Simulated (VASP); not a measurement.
```yaml
crystal:
  lattice:
    - [3.76159, 0.00000, 0.00000]
    - [-1.88080, 3.25764, 0.00000]
    - [0.00000, 0.00000, 10.54219]
  atoms:
    - { symbol: As, position: [0.00000, 0.00000, 0.22600] }
    - { symbol: As, position: [0.66667, 0.33333, 0.55933] }
    - { symbol: As, position: [0.33333, 0.66667, 0.89267] }
    - { symbol: As, position: [0.66667, 0.33333, 0.10733] }
    - { symbol: As, position: [0.33333, 0.66667, 0.44067] }
    - { symbol: As, position: [0.00000, 0.00000, 0.77400] }
```

Space group R-3m; not relaxed (largest force 0.3 eV/Å).

The calculation used VASP, Kohn-Sham DFT of a periodic cell, LDA, VASP PAW LDA potentials, recommended.

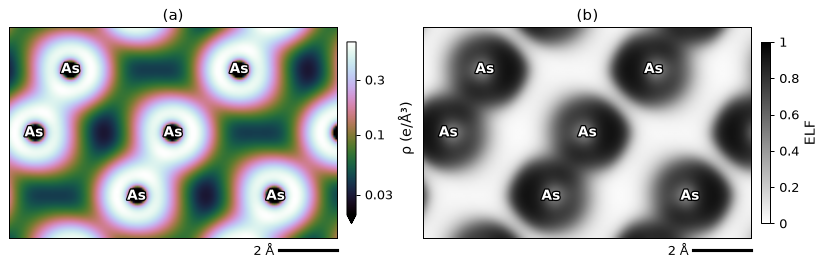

As. (a) valence pseudo-density; (b) ELF on the (110) plane of the conventional cell.

In a PAW calculation such maps are meaningful between the atoms, not at the nuclei.

### Interpret the plot.

The plane passes through As nuclei. As–As (2.51 Å): the density is about 0.49 e/Å³ at the midpoint; the ELF peaks at about 0.85 between the atoms: a covalent bond. Between the atoms the lowest density in this plane is 0.03 e/Å³. The ELF also peaks beside As, away from the bonds: lone-pair regions.

Cost: the VASP run behind this (2 atoms in its input) took 32 s of wall time on one MPI rank of AMD EPYC 7R13 (Zen 3). The command was `mpirun -np 1 vasp_std > vasp.out`. The host was shared, so the time is rough.
